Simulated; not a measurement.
Single-point calculation, with input and output: BSi5 (charge −1)

System: BSi5, charge −1, multiplicity 3.
Method: UKS SVWN5/cc-pVTZ.

Some settings of this run were made unusual or wrong on purpose. The geometry was changed on purpose from one at this level: PBE-D4/def2-SVPD.

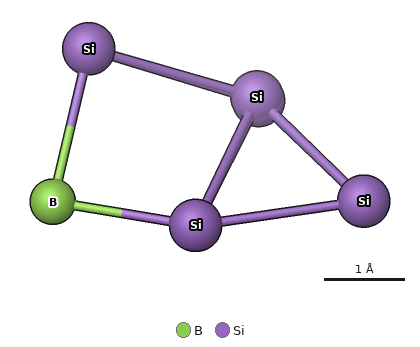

The structure as given in the input (ball-and-stick view, seen at a tilt).

**The input**
```yaml
crystal:
  periodic: [false, false, false]
  atoms:
    - {symbol: B, position_ang: [0.186803, 0.864290, -1.056420]}
    - {symbol: Si, position_ang: [-1.135516, -0.619854, -0.734811]}
    - {symbol: Si, position_ang: [1.468549, -0.768405, 2.254905]}
    - {symbol: Si, position_ang: [1.191170, 0.192369, 0.337338]}
    - {symbol: Si, position_ang: [-0.676212, -0.569102, 1.640401]}
    - {symbol: Si, position_ang: [-0.676212, -0.619102, 1.590401]}
basis:
  gaussian: {orbitals: cc-pVTZ, fitting: {mean_field: cc-pVTZ-jkfit}, point_charges: [{charge: 1.00, position_ang: [5.588, -0.886, 0.432]}]}
total_charge: -1
magnetization: {spin_polarized: true, initial_magnetization: 2}
hamiltonian: {xc: {name: SVWN5}}
scf: {omitted_lower_state_checks: [starts]}
output: {forces: true}
```

Launch command:
```bash
dft run in.yaml --threads 4 --pin off --events-out ev --progress --plain --max-ram 4787MiB
```

**Output**
```
Functional definition: SVWN5
  name "SVWN5"
  cite "Dirac, Proc. Camb. Phil. Soc. 26, 376 (1930) doi:10.1017/S0305004100016108"
  cite "Slater, Phys. Rev. 81, 385 (1951) doi:10.1103/PhysRev.81.385"
  cite "Vosko, Wilk & Nusair, Can. J. Phys. 58, 1200 (1980) doi:10.1139/p80-159"
  exchange = slater_x
  correlation = vwn5_c
these checks for a lower state are left out or cut short: starts
684 factors; integrals over basis functions are off by at most 2.5e-1 eV
mean field evaluation 1: about -13798.7440 eV, gradient 1.4e2 eV
mean field evaluation 2: about -13658.8727 eV, gradient 1.4e2 eV
mean field evaluation 4: about -13826.2518 eV, gradient 5.5e1 eV
mean field evaluation 8: about -13846.1203 eV, gradient 1.0e1 eV
mean field evaluation 16: about -13846.9096 eV, gradient 1.0e0 eV
mean field -13846.91328549 eV, -508.8646774670 hartree, gradient 1.4e-5 eV, S^2 2.004779; 0 other end points of the search recorded, 1 dependent functions left out
the calculation of the forces begins
reference -13846.91331106 eV, -508.8646784064 hartree; 39, 37 occupied and 160, 162 virtual orbitals, 684 factors
Total energy: -13846.91331106 eV, -508.8646784064 hartree
Atom 0 at     0.186803     0.864290    -1.056420 Å, force    -1.042187    -2.129889     0.907701 eV/Å
Atom 1 at    -1.135516    -0.619854    -0.734811 Å, force     8.908063    -8.668785    30.454489 eV/Å
Atom 2 at     1.468549    -0.768405     2.254905 Å, force   -17.037600     4.174505    -0.921574 eV/Å
Atom 3 at     1.191170     0.192369     0.337338 Å, force   -12.438309    -6.556382     5.244155 eV/Å
Atom 4 at    -0.676212    -0.569102     1.640401 Å, force   168.566400 368000.381118 368620.082713 eV/Å
Atom 5 at    -0.676212    -0.619102     1.590401 Å, force  -146.188047 -367987.308740 -368655.929730 eV/Å
Dipole moment:    -1.505721    -0.318310     0.508292 e Å
Checks for a lower state left out: starts
```

**What the run reported**

```json
{"quantity": "outcome", "value": "converged"}
{"quantity": "total energy", "value": "−13846.9133 eV"}
{"quantity": "⟨S²⟩", "value": "2.005"}
{"quantity": "SCF solution under orbital rotations", "value": "stable"}
{"quantity": "largest force (length of the vector)", "value": "520885.664 eV/Å"}
{"quantity": "hardware", "value": "4 threads of Arm Neoverse V2, 23 GiB of memory available, shared host"}
{"quantity": "wall time", "value": "3.6 s (CPU time 13 s)"}
{"quantity": "peak memory", "value": "0.49 GiB"}
```

**What went wrong**

A setting was made wrong on purpose: two atoms are placed far too close. The program still converged; that alone doesn't make its numbers results for the intended system.
